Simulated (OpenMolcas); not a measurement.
# A workflow on NH (imidogen)

Wanted: the energy (UHF/3-21G), then a single-point energy (CASSCF(4,4)/3-21G), then the energy (CASPT2(4,4)/3-21G), then a single-point energy (SC-NEVPT2(4,4)/3-21G), then the energy (MRCI(4,4)/3-21G) of NH (imidogen). 

Program for the calculation: OpenMolcas 26.06.

**What is known from experiment.**

Q: What is the bond length?
A: The isotope-independent Born–Oppenheimer equilibrium distance is 103.606721 ± 0.000013 pm, derived from a Dunham analysis of rotational and ro-vibrational data for NH, ¹⁵NH, ND and ¹⁵ND [1].

Q: What are the rotational constants of ¹⁵ND?
A: Millimetre and submillimetre-wave spectroscopy of a discharge in ¹⁵N₂, D₂ and argon, in a cell cooled by liquid nitrogen, gives B₀ = 261083.4809 ± 0.0096 MHz and B₁ = 253597.797 ± 0.024 MHz, with 1σ statistical errors [1]. Zero-point motion places B₀ about 1.4 % below the equilibrium constant, as half the step from B₀ to B₁ shows.

Q: How large is the spin-spin splitting?
A: For ¹⁵ND in v = 0, the same spectra give the electron spin-spin parameter λ₀ = 27544.852 ± 0.022 MHz [1]; the zero-field splitting D is 2λ.

Q: What are the hyperfine constants?
A: In v = 0 of ¹⁵ND, the Fermi contact constants b_F are −26.519 ± 0.020 MHz for ¹⁵N and −10.062 ± 0.021 MHz for D, and the dipolar constants c are 95.154 ± 0.056 MHz and 14.236 ± 0.078 MHz [1]. The deuterium quadrupole coupling eQq is 0.271 ± 0.093 MHz [1], so its 1σ error is about a third of the value.

Q: Where does NH emit?
A: A peak at 336.0 nm in the optical emission of an Ar/H₂/N₂ hollow cathode discharge is attributed, with reference to earlier work, to the A ³Π–X ³Σ⁻ band [2]. It is the position of an emission band, not a vertical excitation energy.

Sources

[1] "The rotational spectrum of $^{15}$ND. Isotopic-independent Dunham-type analysis of the imidogen radical" (2018, arXiv:1811.02370)
[2] "Generation of Ammonia in a Pulsed Hollow Cathode Discharge Operated in an Ar/H2/N2 Gas Mixture Detected by Fourier Transform Infrared" (2024, doi:10.1021/acssuschemeng.4c08054)

The runs below aren't set against these values.

## 1. The system as given

The species is NH (2 atoms), meant as a triplet with charge 0. SMILES: `[NH]`. The N1–H2 distance was set to 2.072 Å, away from the relaxed value.

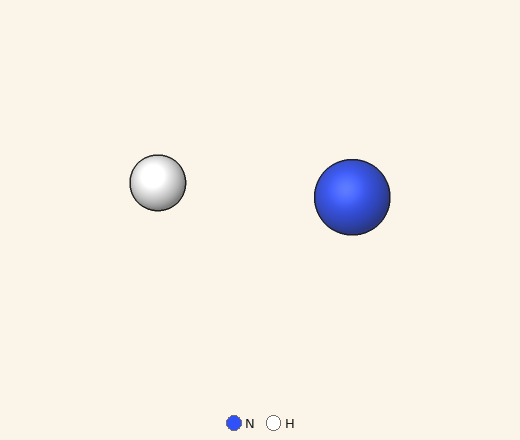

The structure, seen from a chosen angle (nitrogen blue, hydrogen white).

## 2. A single-point energy at UHF/3-21G (run 1)

Contents of step1.inp:

```
* HN Hartree-Fock

&gateway
 baslib=$CurrDir
 coord
 2
 angstrom
 N        0.000000       0.000000      -1.036190
 H        0.000000       0.000000       1.036210
 basis=3-21G
 group=NoSym

&seward

&scf
 uhf
 spin=3
 scramble=0.25
 prorbitals=1 1
```

The basis set 3-21G is read from a file made from the Basis Set Exchange's data (not shown).

Launch:

```bash
export MOLCAS_MEM=1860
pymolcas step1.inp > step1.log
```

The log of the run:

```text
--- Start Module: gateway ---
[...]
--- Stop Module: gateway /rc=_RC_ALL_IS_WELL_ ---
--- Start Module: seward ---
[...]
      Basis functions           11
--- Stop Module: seward /rc=_RC_ALL_IS_WELL_ ---
--- Start Module: scf ---
[...]
       Convergence after  22 Iterations
[...]
::    Total SCF energy                                -54.5359762582
[...]
      Total spin, S                                     1.2609557885
[...]
      Total electronic charge=    8.000000
      Total            charge=   -0.000000
[...]
      Dipole Moment (debye):
      Origin of the operator (angstrom)=    0.0000    0.0000   -0.8970
                   X= -4.8861E-06               Y= -4.8801E-06               Z= -2.0342E-02           Total=  2.0342E-02
      Quadrupole Moment (debye*angstrom):
[...]
--- Stop Module: scf /rc=_RC_ALL_IS_WELL_ ---
[...]
```

Wall time 1.9 s (1 thread of Arm Neoverse V1, shared host); peak memory 0.37 GiB.

## 3. The energy at CASSCF(4,4)/3-21G (run 2)

Contents of step2.inp:

```
&GATEWAY
  BASLIB = $CurrDir
  COORD
  2
  angstrom
  N        0.000000       0.000000      -1.036190
  H        0.000000       0.000000       1.036210
  BASIS = 3-21G
  GROUP = NoSym

&SEWARD

&RASSCF
  FILEORB = $CurrDir/step1.UnaOrb
  SPIN = 3
  NACTEL = 4 0 0
  INACTIVE = 2
  RAS2 = 4
  ORBLISTING = Nothing
```

The basis set 3-21G is read from a file made from the Basis Set Exchange's data (not shown).

Launch:

```bash
export MOLCAS_MEM=1860
pymolcas step2.inp > step2.log
```

The log of the run:

```text
--- Start Module: gateway ---
[...]
--- Stop Module: gateway /rc=_RC_ALL_IS_WELL_ ---
--- Start Module: seward ---
[...]
      Basis functions           11
--- Stop Module: seward /rc=_RC_ALL_IS_WELL_ ---
--- Start Module: rasscf ---
[...]
      Number of active orbitals                  4
[...]
      Spin quantum number                      1.0
[...]
      Active orbitals                            4
[...]
      Number of CSFs                            15
[...]
      Number of root(s) required                 1
[...]
      Convergence after  9 iterations
[...]
      printout of CI-coefficients larger than  0.05 for root  1
      energy=     -54.608998
      conf/sym  1111     Coeff  Weight
             1  2uu0  -0.79633 0.63414
             6  uduu  -0.30342 0.09206
             9  uudu   0.17518 0.03069
            10  uuud   0.24774 0.06138
            15  0uu2   0.42631 0.18174
      Natural orbitals and occupation numbers for root  1
      sym 1:   1.452397   1.000000   1.000000   0.547603
      ************************************************************************************************************************
      *                                                    Final results                                                     *
[...]
::    RASSCF root number  1 Total energy:    -54.60899779
[...]
      Total electronic charge=    8.000000
      Total            charge=   -0.000000
[...]
      Dipole Moment (debye):
      Origin of the operator (angstrom)=    0.0000    0.0000   -0.8970
                   X= -2.4335E-08               Y= -2.1441E-08               Z=  1.0859E-01           Total=  1.0859E-01
      Quadrupole Moment (debye*angstrom):
[...]
--- Stop Module: rasscf /rc=_RC_ALL_IS_WELL_ ---
[...]
```

Run time: 1.8 s. Hardware: 1 thread of Arm Neoverse V1, shared host; peak memory 0.37 GiB.

## 4. A single-point energy at CASPT2(4,4)/3-21G (run 3)

Contents of step3.input:

```
&gateway
baslib=$CurrDir
coord
2
angstrom
N        0.000000       0.000000      -1.036190
H        0.000000       0.000000       1.036210
basis=3-21G
group=NoSym
&seward
&rasscf
fileorb=$CurrDir/step2.RasOrb
spin=3
nactel=4 0 0
inactive=2
ras2=4
orblisting=Nothing
&caspt2
imaginary=0.1
frozen=1
```

The basis set 3-21G is read from a file made from the Basis Set Exchange's data (not shown).

Launch:

```bash
export MOLCAS_MEM=1860
pymolcas step3.input > step3.log
```

The log of the run:

```text
--- Start Module: gateway ---
[...]
--- Stop Module: gateway /rc=_RC_ALL_IS_WELL_ ---
[...]
      Basis functions           11
[...]
--- Start Module: rasscf ---
[...]
      Number of active orbitals                  4
[...]
      Spin quantum number                      1.0
[...]
      Active orbitals                            4
[...]
      Number of CSFs                            15
[...]
      Number of root(s) required                 1
[...]
      Convergence after  4 iterations
[...]
      printout of CI-coefficients larger than  0.05 for root  1
      energy=     -54.608998
      conf/sym  1111     Coeff  Weight
             1  2uu0  -0.79633 0.63414
             6  uduu  -0.30342 0.09206
             9  uudu   0.17518 0.03069
            10  uuud   0.24774 0.06138
            15  0uu2   0.42631 0.18174
      Natural orbitals and occupation numbers for root  1
      sym 1:   1.452397   1.000000   1.000000   0.547603
      ************************************************************************************************************************
      *                                                    Final results                                                     *
[...]
::    RASSCF root number  1 Total energy:    -54.60899779
[...]
      Total electronic charge=    8.000000
      Total            charge=   -0.000000
[...]
      Dipole Moment (debye):
      Origin of the operator (angstrom)=    0.0000    0.0000   -0.8970
                   X= -2.7935E-09               Y= -2.4611E-09               Z=  1.0858E-01           Total=  1.0858E-01
      Quadrupole Moment (debye*angstrom):
[...]
--- Stop Module: rasscf /rc=_RC_ALL_IS_WELL_ ---
--- Start Module: caspt2 ---
[...]
 ###    WARNING: User changed nr of frozen orbitals.                         ###
 ###############################################################################
[...]
      E2 (Variational):          -0.0313885244
      Total energy:             -54.6403863134
[...]
      Reference weight:           0.99126
[...]
::    CASPT2 Root  1     Total energy:    -54.64038631
[...]
--- Stop Module: caspt2 /rc=_RC_ALL_IS_WELL_ ---
[...]
```

Run time: 1.8 s. Hardware: 1 thread of Arm Neoverse V1, shared host; peak memory 0.37 GiB.

## 5. The energy at SC-NEVPT2(4,4)/3-21G (run 4)

Contents of step4.input:

```
&GATEWAY
 BasLib=$CurrDir
 Coord
 2
 angstrom
 N        0.000000       0.000000      -1.036190
 H        0.000000       0.000000       1.036210
 Basis=3-21G
 Group=NoSym

&SEWARD

&RASSCF
 FileOrb=$CurrDir/step2.RasOrb
 Spin=3
 Nactel=4 0 0
 Inactive=2
 Ras2=4
 OrbListing=Nothing

&CASPT2
 SC-NEVPT2
 Frozen=1
```

The basis set 3-21G is read from a file made from the Basis Set Exchange's data (not shown).

Launch:

```bash
export MOLCAS_MEM=1860
pymolcas step4.input > step4.log
```

The log of the run:

```text
--- Start Module: gateway ---
[...]
--- Stop Module: gateway /rc=_RC_ALL_IS_WELL_ ---
[...]
      Basis functions           11
[...]
--- Start Module: rasscf ---
[...]
      Number of active orbitals                  4
[...]
      Spin quantum number                      1.0
[...]
      Active orbitals                            4
[...]
      Number of CSFs                            15
[...]
      Number of root(s) required                 1
[...]
      Convergence after  4 iterations
[...]
      printout of CI-coefficients larger than  0.05 for root  1
      energy=     -54.608998
      conf/sym  1111     Coeff  Weight
             1  2uu0  -0.79633 0.63414
             6  uduu  -0.30342 0.09206
             9  uudu   0.17518 0.03069
            10  uuud   0.24774 0.06138
            15  0uu2   0.42631 0.18174
      Natural orbitals and occupation numbers for root  1
      sym 1:   1.452397   1.000000   1.000000   0.547603
      ************************************************************************************************************************
      *                                                    Final results                                                     *
[...]
::    RASSCF root number  1 Total energy:    -54.60899779
[...]
      Total electronic charge=    8.000000
      Total            charge=   -0.000000
[...]
      Dipole Moment (debye):
      Origin of the operator (angstrom)=    0.0000    0.0000   -0.8970
                   X= -2.7935E-09               Y= -2.4611E-09               Z=  1.0858E-01           Total=  1.0858E-01
      Quadrupole Moment (debye*angstrom):
[...]
--- Stop Module: rasscf /rc=_RC_ALL_IS_WELL_ ---
--- Start Module: caspt2 ---
[...]
 ###    WARNING: User changed nr of frozen orbitals.                         ###
 ###############################################################################
[...]
      E2 (Variational):          -0.0280449638
[...]
      E2 (Variational):          -0.0279990865
      Total energy:             -54.6369968755
[...]
      Reference weight:           0.99331
[...]
::    SC-NEVPT2 Root  1     Total energy:    -54.63699688
[...]
--- Stop Module: caspt2 /rc=_RC_ALL_IS_WELL_ ---
[...]
```

It took 1.8 s on 1 thread of Arm Neoverse V1, shared host; peak memory 0.37 GiB.

## 6. The energy at MRCI(4,4)/3-21G (run 5)

Contents of step5.input:

```
* HN MRCI
&GATEWAY
BASLIB
$CurrDir
COORD
2
angstrom
N        0.000000       0.000000      -1.036190
H        0.000000       0.000000       1.036210
BASIS
3-21G
GROUP
NoSym
&SEWARD
&RASSCF
FILEORB
$CurrDir/step2.RasOrb
SPIN
3
NACTEL
4 0 0
INACTIVE
2
RAS2
4
ORBLISTING
Nothing
&MOTRA
LUMORB
FROZEN
1
&GUGA
ELECTRONS
6
SPIN
3
INACTIVE
1
ACTIVE
4
CIALL
1
&MRCI
SDCI
```

The basis set 3-21G is read from a file made from the Basis Set Exchange's data (not shown).

Launch:

```bash
export MOLCAS_MEM=1860
pymolcas step5.input > step5.log
```

The log of the run:

```text
--- Start Module: gateway ---
[...]
--- Stop Module: gateway /rc=_RC_ALL_IS_WELL_ ---
[...]
      Basis functions           11
[...]
      Number of active orbitals                  4
[...]
      Spin quantum number                      1.0
[...]
      Active orbitals                            4
[...]
      Number of CSFs                            15
[...]
      Number of root(s) required                 1
[...]
      Convergence after  4 iterations
[...]
      printout of CI-coefficients larger than  0.05 for root  1
      energy=     -54.608998
      conf/sym  1111     Coeff  Weight
             1  2uu0  -0.79633 0.63414
             6  uduu  -0.30342 0.09206
             9  uudu   0.17518 0.03069
            10  uuud   0.24774 0.06138
            15  0uu2   0.42631 0.18174
      Natural orbitals and occupation numbers for root  1
      sym 1:   1.452397   1.000000   1.000000   0.547603
      ************************************************************************************************************************
      *                                                    Final results                                                     *
[...]
::    RASSCF root number  1 Total energy:    -54.60899779
[...]
      Dipole Moment (debye):
      Origin of the operator (angstrom)=    0.0000    0.0000   -0.8970
                   X= -2.7935E-09               Y= -2.4611E-09               Z=  1.0858E-01           Total=  1.0858E-01
      Quadrupole Moment (debye*angstrom):
[...]
      *** WARNING: Default frozen orbitals is overwritten by user input.
      *** Default values:   1
[...]
--- Start Module: guga ---
[...]
--- Stop Module: guga /rc=_RC_ALL_IS_WELL_ ---
--- Start Module: mrci ---
[...]
       (But an ACPF correction will be computed)
       USE THE DEFAULT ACPF G-VALUE GFAC=  0.33333333333333331
[...]
                      CI ENERGY:   -54.64452675
[...]
                ACPF CORRECTION:    -0.00026664
[...]
      Total electronic charge=    8.000000
      Total            charge=   -0.000000
[...]
     ACPF CORRECTION:     -0.00026664
[...]
  CI State   1     Total energy:    -54.64452675     QDav:     -0.00040147     QACPF:     -0.00026664
[...]
--- Stop Module: mrci /rc=_RC_ALL_IS_WELL_ ---
[...]
```

It took 1.9 s on 1 thread of Arm Neoverse V1, shared host; peak memory 0.37 GiB.

## 7. Outcome

| quantity | value |
| --- | --- |
| run 1, UHF/3-21G: total energy | -54.53598 Eh |
| run 1, UHF/3-21G: dipole moment | 0.02 D |
| run 1, UHF/3-21G: HOMO energy (highest over α and β) | -13.04 eV |
| run 1, UHF/3-21G: LUMO energy (lowest over α and β) | 3.49 eV |
| run 1, UHF/3-21G: ⟨S²⟩ | 2.851 |
| run 2, CASSCF(4,4)/3-21G: total energy | -54.60900 Eh |
| run 2, CASSCF(4,4)/3-21G: dipole moment (CASSCF density) | 0.11 D |
| run 3, CASPT2(4,4)/3-21G: total energy | -54.64039 Eh |
| run 3, CASPT2(4,4)/3-21G: dipole moment (CASSCF density) | 0.11 D |
| run 4, SC-NEVPT2(4,4)/3-21G: total energy | -54.63700 Eh |
| run 4, SC-NEVPT2(4,4)/3-21G: dipole moment (CASSCF density) | 0.11 D |
| run 5, MRCI(4,4)/3-21G: total energy | -54.64453 Eh |
| run 5, MRCI(4,4)/3-21G: dipole moment (CASSCF density) | 0.11 D |

**Reading.** ⟨S²⟩ (run 1, UHF/3-21G) is 2.85 where a pure triplet has 2.00: the reference is spin-contaminated. The run (run 1, UHF/3-21G) may have ended on a state above the lowest.
